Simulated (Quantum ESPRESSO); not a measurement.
# Which axis? Three views of Co₂Ge

Co₂Ge in the hexagonal space group P6₃/mmc, with a = 3.908 Å and c = 4.882 Å. Cell and atoms were relaxed with LDA in Quantum ESPRESSO.

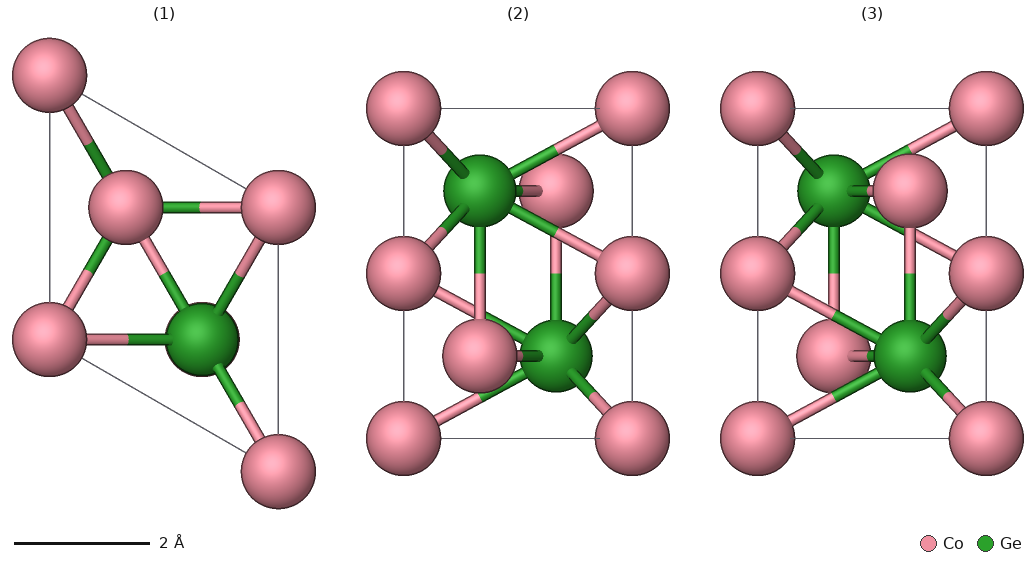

## Questions

1. Which panel looks down c?

## Answers

1. Panel (1). Down c the outline of a hexagonal cell is a rhombus with angles of 60° and 120°, 3.91 Å on a side. The other two show rectangles of 3.38 by 4.88 Å, since a and b make an angle of 120° and so one of them is seen foreshortened.

Atoms that lie behind one another merge in such a view: the 16 balls drawn show at 10 places down a, 10 places down b and 6 places down c.

The run says nothing on whether this crystal structure is the stable one.

Measured cost: 20 min on 4 MPI ranks of Arm Neoverse V1, shared host (Quantum ESPRESSO's pw.x, cell relaxation, LDA, spin-polarised, Co2Ge, 6 atoms, k-mesh 9×9×6, cutoff 1306.1 eV).

[This study's Quantum ESPRESSO runs used version 7.5.]
